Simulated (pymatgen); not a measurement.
# TiFeH₂ seen with X-rays and with neutrons

TiFeH₂ (space group Pmc2₁, No. 26); a = 2.821 Å, b = 4.759 Å and c = 4.575 Å (computed by DFT). Both patterns were computed from this one structure by kinematic theory, for X-rays of 1.39222 Å and neutrons of 1 Å (nuclear scattering alone). The axis Q = 4π sin θ/λ doesn’t depend on the wavelength, so lines of the same planes stand at the same place.

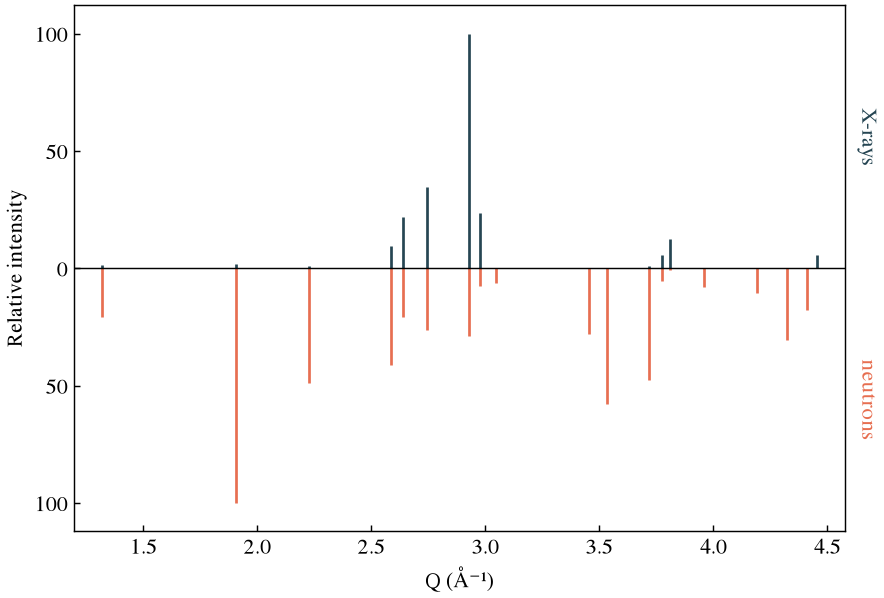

In the range that both cover, (111) (d = 2.143 Å) is the strongest line with X-rays and (011) (d = 3.298 Å) with neutrons. (011) goes from 2 % with X-rays to 100 % with neutrons. (111) goes from 100 % with X-rays to 29 % with neutrons. X-rays scatter from electrons, so Fe with 26 of them outweighs H with 1, and the atoms' scattering falls off towards high Q. Neutrons scatter from nuclei, without such a fall-off, and with scattering lengths that have nothing to do with the number of electrons: 9.4 fm for Fe, −3.4 fm for Ti and −3.7 fm for H. The negative sign of Ti and H means a phase opposite to that of the other nuclei. The X-ray pattern was computed with B factors of 1.3 to 1.8 Å², the neutron pattern with the atoms at rest. Both patterns are scaled to their strongest line in the range shown; lines under about 0.5 % are missing. Whether TiFeH₂ takes this structure at room conditions isn't tested here.

Wall times of the underlying runs (pymatgen, TiFeH2), all on 1 thread of Arm Neoverse N1, shared host:

| run | wall time |
| --- | --- |
| X-ray powder pattern | 2.6 s |
| neutron powder pattern | 2.6 s |
